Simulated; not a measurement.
# C3H4O: single points with varied inputs

How do the results and run time of C3H4O respond when the settings are drawn wide?

Program: an electronic-structure code, Gaussian basis. Level of theory: the settings change from run to run. These are calculated values, not measurements.

## (1) The molecule

An earlier PBE0-D4 in a triple-zeta def2 set relaxation fixed the geometry.

8 atoms, charge 0, spin multiplicity 1.

Atoms are counted from 1 here; the program's logs count them from 0.

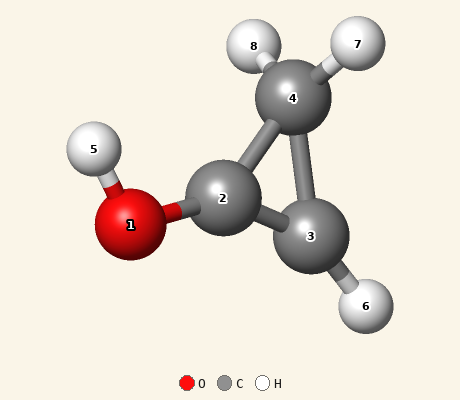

The geometry (oxygen red, carbon grey, hydrogen white); atoms are numbered from 1 in the order of the file.

## (2) wB97/def2-mTZVPP

Set apart from the defaults: relativity set to scalar, high accuracy.

in.yaml reads:

```yaml
crystal:
  periodic: [false, false, false]
  atoms:
    - {symbol: O, position_ang: [-0.855679, 1.422856, -0.797612]}
    - {symbol: C, position_ang: [-0.179225, 0.529632, -0.085979]}
    - {symbol: C, position_ang: [0.532412, 0.264586, 0.950860]}
    - {symbol: C, position_ang: [0.238600, -0.882740, -0.014066]}
    - {symbol: H, position_ang: [-1.220178, 0.985802, -1.573383]}
    - {symbol: H, position_ang: [1.028519, 0.529248, 1.865672]}
    - {symbol: H, position_ang: [1.031715, -1.252983, -0.669624]}
    - {symbol: H, position_ang: [-0.483863, -1.653601, 0.268230]}
basis:
  gaussian: {orbitals: def2-mTZVPP}
hamiltonian: {xc: {name: wB97}, pseudopotentials: {relativity: scalar}}
accuracy: high
output: {forces: true}
```

Started as:

```console
$ dft run in.yaml --threads 2 --pin off --events-out ev --progress --plain --max-ram 4352MiB
```

The log of the run, shortened:

```text
Functional definition: wB97
  name "wB97"
  cite "Chai & Head-Gordon, J. Chem. Phys. 128, 084106 (2008) doi:10.1063/1.2834918"
  cite "Becke, J. Chem. Phys. 107, 8554 (1997) doi:10.1063/1.475007"
[...]
  # The coefficients of nought are those of the uniform gas.
[...]
      + integral(e_c_pw_opposite_spin*poly(b97_u_opposite, 1, cos1, cos2, cos3, cos4))
2134 factors; integrals over basis functions are off by at most 3.3e-9 eV
491 factors; integrals over basis functions are off by at most 2.3e-9 eV
[...]
mean field -5223.73584669 eV, -191.9687515905 hartree, gradient 5.1e-8 eV, S^2 0.000000; 0 other end points of the search recorded, 0 dependent functions left out
[...]
reference -5223.73584591 eV, -191.9687515619 hartree; 15, 15 occupied and 86, 86 virtual orbitals, 2134 factors
Total energy: -5223.73584591 eV, -191.9687515619 hartree
Relativity: scalar
Atom 0 at    -0.855679     1.422856    -0.797612 Å, force    -0.256249     0.295206    -0.288005 eV/Å
Atom 1 at    -0.179225     0.529632    -0.085979 Å, force     0.290820    -0.172804     0.396287 eV/Å
Atom 2 at     0.532412     0.264586     0.950860 Å, force    -0.063593    -0.031365    -0.116276 eV/Å
Atom 3 at     0.238600    -0.882740    -0.014066 Å, force     0.038157    -0.080437     0.027395 eV/Å
Atom 4 at    -1.220178     0.985802    -1.573383 Å, force    -0.028165     0.010541    -0.041009 eV/Å
Atom 5 at     1.028519     0.529248     1.865672 Å, force     0.018450    -0.004915     0.027687 eV/Å
Atom 6 at     1.031715    -1.252983    -0.669624 Å, force     0.022806    -0.002194    -0.016905 eV/Å
Atom 7 at    -0.483863    -1.653601     0.268230 Å, force    -0.022224    -0.014033     0.010825 eV/Å
Dipole moment:    -0.096855    -0.146575    -0.219139 e Å
```

Run time: 12 s. Hardware: 2 threads of Arm Neoverse V2, shared host; peak memory 0.44 GiB.

Largest force 0.521 eV/Å, dipole 1.35 D.

## (3) HSE06/def2-SVP

Options: a point charge of 2.00 e beside it, relativity set to none.

Changes to in.yaml since step 2:

```diff
@@ -12,5 +12,3 @@
 basis:
-  gaussian: {orbitals: def2-mTZVPP}
-hamiltonian: {xc: {name: wB97}, pseudopotentials: {relativity: scalar}}
-accuracy: high
-output: {forces: true}
+  gaussian: {orbitals: def2-SVP, point_charges: [{charge: 2.00, position_ang: [3.766, 0.438, 0.678]}]}
+hamiltonian: {xc: {name: HSE06}, pseudopotentials: {relativity: none}}
```

The command is unchanged.

The log of the run, shortened:

```text
Functional definition: HSE06
  name "HSE06"
  cite "Heyd, Scuseria & Ernzerhof, J. Chem. Phys. 118, 8207 (2003) doi:10.1063/1.1564060"
  cite "Krukau, Vydrov, Izmaylov & Scuseria, J. Chem. Phys. 125, 224106 (2006) doi:10.1063/1.2404663"
  cite "Heyd & Scuseria, J. Chem. Phys. 120, 7274 (2004) doi:10.1063/1.1668634"
  cite "Ernzerhof & Perdew, J. Chem. Phys. 109, 3313 (1998) doi:10.1063/1.476928"
  cite "Perdew, Burke & Ernzerhof, Phys. Rev. Lett. 77, 3865 (1996) doi:10.1103/PhysRevLett.77.3865"
  parent pbe
[...]
  # The whole range is PBE's own exchange, as in plane waves. The composition of these papers is wPBEh.
[...]
849 factors; their error is unknown
71 factors; integrals over basis functions are off by at most 3.5e-7 eV
[...]
mean field -5211.31913727 eV, -191.5124459358 hartree, gradient 5.3e-5 eV, S^2 0.000000; 0 other end points of the search recorded, 0 dependent functions left out
reference -5211.31916328 eV, -191.5124468914 hartree; 15, 15 occupied and 61, 61 virtual orbitals, 849 factors
Total energy: -5211.31916328 eV, -191.5124468914 hartree
```

Wall time 0.85 s (2 threads of Arm Neoverse V2, shared host).

## (4) r2SCAN50/def2-mTZVPP

This run has D3(BJ) with three-body dispersion, high accuracy.

Changes to in.yaml since step 3:

```diff
@@ -12,3 +12,5 @@
 basis:
-  gaussian: {orbitals: def2-SVP, point_charges: [{charge: 2.00, position_ang: [3.766, 0.438, 0.678]}]}
-hamiltonian: {xc: {name: HSE06}, pseudopotentials: {relativity: none}}
+  gaussian: {orbitals: def2-mTZVPP}
+hamiltonian: {xc: {name: r2SCAN50}, dispersion: d3bjatm}
+accuracy: high
+output: {forces: true}
```

Same command.

The log of the run, shortened:

```text
Functional definition: r2SCAN50
  name "r2SCAN50"
  cite "Bursch, Neugebauer, Ehlert & Grimme, J. Chem. Phys. 156, 134105 (2022) doi:10.1063/5.0086040"
  cite "Furness, Kaplan, Ning, Perdew & Sun, J. Phys. Chem. Lett. 11, 8208 (2020) doi:10.1021/acs.jpclett.0c02405"
  cite "Furness, Kaplan, Ning, Perdew & Sun, J. Phys. Chem. Lett. 11, 9248 (2020) doi:10.1021/acs.jpclett.0c03077"
  parent r2scan
[...]
2135 factors; integrals over basis functions are off by at most 3.3e-9 eV
[...]
mean field -5217.87073020 eV, -191.7532125352 hartree, gradient 7.3e-8 eV, S^2 0.000000; 0 other end points of the search recorded, 0 dependent functions left out
[...]
reference -5217.87073058 eV, -191.7532125489 hartree; 15, 15 occupied and 86, 86 virtual orbitals, 2135 factors
Total energy: -5217.90978895 eV, -191.7546479176 hartree
Atom 0 at    -0.855679     1.422856    -0.797612 Å, force     0.018880    -0.658302    -0.250702 eV/Å
Atom 1 at    -0.179225     0.529632    -0.085979 Å, force     0.365531    -0.092648     0.551274 eV/Å
Atom 2 at     0.532412     0.264586     0.950860 Å, force    -0.412454     0.076173    -0.634121 eV/Å
Atom 3 at     0.238600    -0.882740    -0.014066 Å, force    -0.014044     0.124067     0.030393 eV/Å
Atom 4 at    -1.220178     0.985802    -1.573383 Å, force     0.227031     0.294683     0.492795 eV/Å
Atom 5 at     1.028519     0.529248     1.865672 Å, force    -0.161143    -0.084461    -0.296533 eV/Å
Atom 6 at     1.031715    -1.252983    -0.669624 Å, force    -0.230293     0.112483     0.188660 eV/Å
Atom 7 at    -0.483863    -1.653601     0.268230 Å, force     0.206492     0.228005    -0.081766 eV/Å
Dipole moment:    -0.095694    -0.154437    -0.220622 e Å
```

Run time: 6.5 s. Hardware: 2 threads of Arm Neoverse V2, shared host.

Largest force 0.760 eV/Å, dipole 1.37 D.

## (5) HSE06/pcseg-2

This run has density fitting with cc-pVTZ-jkfit.

Changes to in.yaml since step 4:

```diff
@@ -12,5 +12,4 @@
 basis:
-  gaussian: {orbitals: def2-mTZVPP}
-hamiltonian: {xc: {name: r2SCAN50}, dispersion: d3bjatm}
-accuracy: high
+  gaussian: {orbitals: pcseg-2, fitting: {mean_field: cc-pVTZ-jkfit}}
+hamiltonian: {xc: {name: HSE06}}
 output: {forces: true}
```

The command is unchanged.

The log of the run, shortened:

```text
Functional definition: HSE06
  name "HSE06"
  cite "Heyd, Scuseria & Ernzerhof, J. Chem. Phys. 118, 8207 (2003) doi:10.1063/1.1564060"
  cite "Krukau, Vydrov, Izmaylov & Scuseria, J. Chem. Phys. 125, 224106 (2006) doi:10.1063/1.2404663"
  cite "Heyd & Scuseria, J. Chem. Phys. 120, 7274 (2004) doi:10.1063/1.1668634"
  cite "Ernzerhof & Perdew, J. Chem. Phys. 109, 3313 (1998) doi:10.1063/1.476928"
  cite "Perdew, Burke & Ernzerhof, Phys. Rev. Lett. 77, 3865 (1996) doi:10.1103/PhysRevLett.77.3865"
  parent pbe
[...]
  # The whole range is PBE's own exchange, as in plane waves. The composition of these papers is wPBEh.
[...]
436 factors; integrals over basis functions are off by at most 7.6e-1 eV
436 factors; integrals over basis functions are off by at most 1.9e-7 eV
[...]
mean field -5216.12454276 eV, -191.6890413304 hartree, gradient 3.8e-5 eV, S^2 0.000000; 0 other end points of the search recorded, 0 dependent functions left out
[...]
reference -5216.12458383 eV, -191.6890428394 hartree; 15, 15 occupied and 161, 161 virtual orbitals, 436 factors
Total energy: -5216.12458383 eV, -191.6890428394 hartree
Atom 0 at    -0.855679     1.422856    -0.797612 Å, force    -0.060968    -0.044660    -0.117601 eV/Å
Atom 1 at    -0.179225     0.529632    -0.085979 Å, force     0.031216    -0.009758     0.046392 eV/Å
Atom 2 at     0.532412     0.264586     0.950860 Å, force     0.005493     0.027585     0.020561 eV/Å
Atom 3 at     0.238600    -0.882740    -0.014066 Å, force     0.002658    -0.053047    -0.018274 eV/Å
Atom 4 at    -1.220178     0.985802    -1.573383 Å, force     0.038304     0.063052     0.088843 eV/Å
Atom 5 at     1.028519     0.529248     1.865672 Å, force    -0.014375    -0.009536    -0.027335 eV/Å
Atom 6 at     1.031715    -1.252983    -0.669624 Å, force    -0.021792     0.007699     0.016538 eV/Å
Atom 7 at    -0.483863    -1.653601     0.268230 Å, force     0.019464     0.018665    -0.009123 eV/Å
Dipole moment:    -0.102556    -0.132436    -0.222313 e Å
```

It took 1.9 s on 2 threads of Arm Neoverse V2, shared host.

Largest force 0.140 eV/Å, dipole 1.34 D.

## (6) PBE-QIDH/pcseg-2

This run has unrestricted orbitals, a grid of angular degree 47, the search for lower states set to light.

Changes to in.yaml since step 5:

```diff
@@ -12,4 +12,6 @@
 basis:
-  gaussian: {orbitals: pcseg-2, fitting: {mean_field: cc-pVTZ-jkfit}}
-hamiltonian: {xc: {name: HSE06}}
+  gaussian: {orbitals: pcseg-2, final_grid: {core_spheres: 20, valence_spheres: 16, degree: 47}}
+magnetization: {spin_polarized: true, initial_magnetization: 0}
+hamiltonian: {xc: {name: PBE-QIDH}}
+scf: {lower_state_search: light}
 output: {forces: true}
```

The command is unchanged.

The log of the run, shortened:

```text
Functional definition: PBE-QIDH
  name "PBE-QIDH"
  cite "Brémond, Sancho-García, Pérez-Jiménez & Adamo, J. Chem. Phys. 141, 031101 (2014) doi:10.1063/1.4890314"
  cite "Perdew, Burke & Ernzerhof, Phys. Rev. Lett. 77, 3865 (1996) doi:10.1103/PhysRevLett.77.3865"
[...]
1041 factors; integrals over basis functions are off by at most 9.4e-4 eV
[...]
mean field -5208.00114809 eV, -191.3905120825 hartree, gradient 5.3e-6 eV, S^2 0.000000; 0 other end points of the search recorded, 0 dependent functions left out
4 core orbitals not correlated: weight in the atoms' cores, before any rotation towards them, 1.000 or more for the frozen orbitals, at most 0.000 for the correlated occupied ones
reference -5208.00116075 eV, -191.3905125477 hartree; 11, 11 occupied and 161, 161 virtual orbitals, 1041 factors
second order -21.73711535 eV of doubles, -0.00000000 eV of singles
[...]
Total energy: -5215.24686587 eV, -191.6567872994 hartree
Atom 0 at    -0.855679     1.422856    -0.797612 Å, force    -0.096028    -0.255088    -0.264153 eV/Å
Atom 1 at    -0.179225     0.529632    -0.085979 Å, force     0.079959    -0.065657     0.101287 eV/Å
Atom 2 at     0.532412     0.264586     0.950860 Å, force    -0.022990     0.016544    -0.030188 eV/Å
Atom 3 at     0.238600    -0.882740    -0.014066 Å, force    -0.000569    -0.100592    -0.043798 eV/Å
Atom 4 at    -1.220178     0.985802    -1.573383 Å, force     0.161773     0.169272     0.333758 eV/Å
Atom 5 at     1.028519     0.529248     1.865672 Å, force    -0.105419    -0.059168    -0.195673 eV/Å
Atom 6 at     1.031715    -1.252983    -0.669624 Å, force    -0.173122     0.103762     0.151405 eV/Å
Atom 7 at    -0.483863    -1.653601     0.268230 Å, force     0.156397     0.190927    -0.052640 eV/Å
Dipole moment:    -0.093340    -0.148095    -0.214109 e Å
```

Wall time 22 s (2 threads of Arm Neoverse V2, shared host); peak memory 0.89 GiB.

Largest force 0.408 eV/Å, dipole 1.33 D, ⟨S²⟩ 0.000.

## (7) SVWN5/def2-TZVPD

This run has charge +1, multiplicity 2, restricted open-shell orbitals.

Changes to in.yaml since step 6:

```diff
@@ -12,6 +12,6 @@
 basis:
-  gaussian: {orbitals: pcseg-2, final_grid: {core_spheres: 20, valence_spheres: 16, degree: 47}}
-magnetization: {spin_polarized: true, initial_magnetization: 0}
-hamiltonian: {xc: {name: PBE-QIDH}}
-scf: {lower_state_search: light}
+  gaussian: {orbitals: def2-TZVPD}
+total_charge: 1
+magnetization: {spin_polarized: false, initial_magnetization: 1}
+hamiltonian: {xc: {name: SVWN5}}
 output: {forces: true}
```

Same command.

The log of the run, shortened:

```text
Functional definition: SVWN5
  name "SVWN5"
  cite "Dirac, Proc. Camb. Phil. Soc. 26, 376 (1930) doi:10.1017/S0305004100016108"
  cite "Slater, Phys. Rev. 81, 385 (1951) doi:10.1103/PhysRev.81.385"
  cite "Vosko, Wilk & Nusair, Can. J. Phys. 58, 1200 (1980) doi:10.1139/p80-159"
[...]
910 factors; their error is unknown
[...]
mean field -5169.61318186 eV, -189.9797803436 hartree, gradient 3.6e-6 eV, S^2 0.750000; 1 other end points of the search recorded, 0 dependent functions left out
[...]
reference -5169.61322303 eV, -189.9797818568 hartree; 15, 14 occupied and 172, 173 virtual orbitals, 910 factors
Total energy: -5169.61322303 eV, -189.9797818568 hartree
Atom 0 at    -0.855679     1.422856    -0.797612 Å, force     1.932723    -1.096063     2.655122 eV/Å
Atom 1 at    -0.179225     0.529632    -0.085979 Å, force    -3.312095     1.148264    -4.861925 eV/Å
Atom 2 at     0.532412     0.264586     0.950860 Å, force     1.664072    -1.844924     1.901079 eV/Å
Atom 3 at     0.238600    -0.882740    -0.014066 Å, force    -0.142066     2.706374     0.926535 eV/Å
Atom 4 at    -1.220178     0.985802    -1.573383 Å, force    -0.591102    -0.416785    -1.133280 eV/Å
Atom 5 at     1.028519     0.529248     1.865672 Å, force     0.302184     0.209560     0.577904 eV/Å
Atom 6 at     1.031715    -1.252983    -0.669624 Å, force     0.465108    -0.249618    -0.275262 eV/Å
Atom 7 at    -0.483863    -1.653601     0.268230 Å, force    -0.318824    -0.456808     0.209827 eV/Å
Dipole moment:     0.063254    -0.359695    -0.051432 e Å
```

Wall time 2.4 s (2 threads of Arm Neoverse V2, shared host).

Largest force 5.994 eV/Å.

## (8) B2PLYP/cc-pVTZ-DK

Options: multiplicity 3, coordinates scaled by 0.92, density fitting with cc-pVTZ-jkfit.

in.yaml reads:

```yaml
crystal:
  periodic: [false, false, false]
  atoms:
    - {symbol: O, position_ang: [-0.787225, 1.309027, -0.733803]}
    - {symbol: C, position_ang: [-0.164887, 0.487261, -0.079100]}
    - {symbol: C, position_ang: [0.489819, 0.243419, 0.874791]}
    - {symbol: C, position_ang: [0.219512, -0.812121, -0.012941]}
    - {symbol: H, position_ang: [-1.122564, 0.906938, -1.447512]}
    - {symbol: H, position_ang: [0.946237, 0.486908, 1.716418]}
    - {symbol: H, position_ang: [0.949178, -1.152744, -0.616054]}
    - {symbol: H, position_ang: [-0.445154, -1.521313, 0.246772]}
basis:
  gaussian: {orbitals: cc-pVTZ-DK, fitting: {mean_field: cc-pVTZ-jkfit}}
magnetization: {spin_polarized: true, initial_magnetization: 2}
hamiltonian: {xc: {name: B2PLYP}}
```

Same command.

The log of the run, shortened:

```text
Functional definition: B2PLYP
  name "B2PLYP"
  cite "Grimme, J. Chem. Phys. 124, 034108 (2006) doi:10.1063/1.2148954"
  cite "Becke, Phys. Rev. A 38, 3098 (1988) doi:10.1103/PhysRevA.38.3098"
  cite "Lee, Yang & Parr, Phys. Rev. B 37, 785 (1988) doi:10.1103/PhysRevB.37.785"
[...]
436 factors; integrals over basis functions are off by at most 6.4e-1 eV
[...]
mean field -5207.12966180 eV, -191.3584855518 hartree, gradient 4.9e-6 eV, S^2 2.011362; 2 other end points of the search recorded, 0 dependent functions left out
4 core orbitals not correlated: weight in the atoms' cores, before any rotation towards them, 1.000 or more for the frozen orbitals, at most 0.000 for the correlated occupied ones
reference -5207.12979928 eV, -191.3584906042 hartree; 12, 10 occupied and 160, 162 virtual orbitals, 436 factors
second order -21.95840498 eV of doubles, -0.00000000 eV of singles
Total energy: -5213.05856862 eV, -191.5763688589 hartree
Relativity: scalar
```

Wall time 4.2 s (2 threads of Arm Neoverse V2, shared host).

⟨S²⟩ 2.011.

## (9) B97M-V/aug-cc-pVDZ

in.yaml reads:

```yaml
crystal:
  periodic: [false, false, false]
  atoms:
    - {symbol: O, position_ang: [-0.855679, 1.422856, -0.797612]}
    - {symbol: C, position_ang: [-0.179225, 0.529632, -0.085979]}
    - {symbol: C, position_ang: [0.532412, 0.264586, 0.950860]}
    - {symbol: C, position_ang: [0.238600, -0.882740, -0.014066]}
    - {symbol: H, position_ang: [-1.220178, 0.985802, -1.573383]}
    - {symbol: H, position_ang: [1.028519, 0.529248, 1.865672]}
    - {symbol: H, position_ang: [1.031715, -1.252983, -0.669624]}
    - {symbol: H, position_ang: [-0.483863, -1.653601, 0.268230]}
basis:
  gaussian: {orbitals: aug-cc-pVDZ}
hamiltonian: {xc: {name: B97M-V}}
```

Same command.

The log of the run, shortened:

```text
Functional definition: B97M-V
  name "B97M-V"
  cite "Mardirossian & Head-Gordon, J. Chem. Phys. 142, 074111 (2015) doi:10.1063/1.4907719"
  cite "Becke, J. Chem. Phys. 107, 8554 (1997) doi:10.1063/1.475007"
  cite "Vydrov & Van Voorhis, J. Chem. Phys. 133, 244103 (2010) doi:10.1063/1.3521275"
  # Of w^i u^j: cxij and so on, Table III.
[...]
  gx(w, u) = cx00 + cx01*u + cx02*u^2 + (cx10 + cx11*u)*w
  gss(w, u) = css00 + css02*u^2 + css10*w + (css32*w^3 + css42*w^4)*u^2
  gos(w, u) = cos00 + cos01*u + cos03*u^3 + cos10*w + cos32*w^3*u^2
[...]
      + integral(e_c_pw_mod_opposite_spin*gos(b97_w_opposite, b97_u_opposite)) + vv10(b, c)
1113 factors; their error is unknown
[...]
mean field -5220.54540990 eV, -191.8515052011 hartree, gradient 2.9e-5 eV, S^2 0.000000; 0 other end points of the search recorded, 0 dependent functions left out
reference -5220.54553262 eV, -191.8515097110 hartree; 15, 15 occupied and 113, 113 virtual orbitals, 1113 factors
Total energy: -5220.54553262 eV, -191.8515097110 hartree
```

Wall time 5.5 s (2 threads of Arm Neoverse V2, shared host).

## (10) r2SCANh/def2-SVPD

Set apart from the defaults: density fitting with def2-universal-jkfit, D4 dispersion.

Changes to in.yaml since step 9:

```diff
@@ -12,3 +12,4 @@
 basis:
-  gaussian: {orbitals: aug-cc-pVDZ}
-hamiltonian: {xc: {name: B97M-V}}
+  gaussian: {orbitals: def2-SVPD, fitting: {mean_field: def2-universal-jkfit}}
+hamiltonian: {xc: {name: r2SCANh}, dispersion: d4}
+output: {forces: true}
```

Same command.

The log of the run, shortened:

```text
Functional definition: r2SCANh
  name "r2SCANh"
  cite "Bursch, Neugebauer, Ehlert & Grimme, J. Chem. Phys. 156, 134105 (2022) doi:10.1063/5.0086040"
  cite "Furness, Kaplan, Ning, Perdew & Sun, J. Phys. Chem. Lett. 11, 8208 (2020) doi:10.1021/acs.jpclett.0c02405"
  cite "Furness, Kaplan, Ning, Perdew & Sun, J. Phys. Chem. Lett. 11, 9248 (2020) doi:10.1021/acs.jpclett.0c03077"
  parent r2scan
[...]
374 factors; integrals over basis functions are off by at most 2.2e-1 eV
[...]
mean field -5213.50620955 eV, -191.5928193597 hartree, gradient 2.1e-5 eV, S^2 0.000000; 0 other end points of the search recorded, 0 dependent functions left out
[...]
reference -5213.50622088 eV, -191.5928197759 hartree; 15, 15 occupied and 100, 100 virtual orbitals, 374 factors
Total energy: -5213.53462060 eV, -191.5938634462 hartree
Atom 0 at    -0.855679     1.422856    -0.797612 Å, force    -0.053320     0.007318    -0.083034 eV/Å
Atom 1 at    -0.179225     0.529632    -0.085979 Å, force    -0.284954     0.195781    -0.376763 eV/Å
Atom 2 at     0.532412     0.264586     0.950860 Å, force     0.225935    -0.081216     0.330330 eV/Å
Atom 3 at     0.238600    -0.882740    -0.014066 Å, force    -0.003556     0.073604     0.025789 eV/Å
Atom 4 at    -1.220178     0.985802    -1.573383 Å, force    -0.036652     0.041074    -0.041681 eV/Å
Atom 5 at     1.028519     0.529248     1.865672 Å, force     0.142137     0.055783     0.253505 eV/Å
Atom 6 at     1.031715    -1.252983    -0.669624 Å, force     0.190312    -0.097273    -0.168552 eV/Å
Atom 7 at    -0.483863    -1.653601     0.268230 Å, force    -0.179903    -0.195070     0.060406 eV/Å
Dipole moment:    -0.097355    -0.129354    -0.212592 e Å
```

Wall time 2 s (2 threads of Arm Neoverse V2, shared host).

Largest force 0.511 eV/Å, dipole 1.28 D.

## (11) The runs in one table

```csv
level,charge,multiplicity,geometry,functions,energy (eV),time
wB97/def2-mTZVPP,0,1,relaxed,101,-5223.736,12 s
HSE06/def2-SVP,0,1,"relaxed, point charge",76,-5211.319,0.85 s
r2SCAN50/def2-mTZVPP,0,1,relaxed,101,-5217.910,6.5 s
HSE06/pcseg-2,0,1,relaxed,176,-5216.125,1.9 s
PBE-QIDH/pcseg-2,0,1,relaxed,176,-5215.247,22 s
SVWN5/def2-TZVPD,1,2,relaxed,187,-5169.613,2.4 s
B2PLYP/cc-pVTZ-DK,0,3,scaled,176,-5213.059,4.2 s
B97M-V/aug-cc-pVDZ,0,1,relaxed,128,-5220.546,5.5 s
r2SCANh/def2-SVPD,0,1,relaxed,115,-5213.535,2 s
```

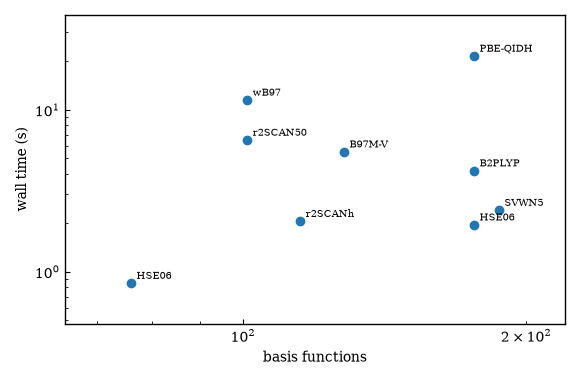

Wall time against the number of basis functions (shared host).

## (12) Summary of results

```
                                         quantity                   value
                                             runs                       9
                                         quickest  HSE06/def2-SVP, 0.85 s
                                          slowest  PBE-QIDH/pcseg-2, 22 s
spread of total energies, same state and geometry                 10.2 eV
                  dipole, same state and geometry          1.28 to 1.37 D
```

**Reading.** Run time spans a factor of 25, from HSE06/def2-SVP to PBE-QIDH/pcseg-2. The jobs differ in tasks and options as well as level. Total energies at one charge and spin differ by 10 eV between levels, so only differences within one level mean anything. At the PBE0-D4/def2-TZVP geometry and in the same state, runs without warnings or point charges leave forces up to 0.76 eV/Å (r2SCAN50/def2-mTZVPP). At that geometry and state the dipole changes by 7 % between the lowest and highest value.
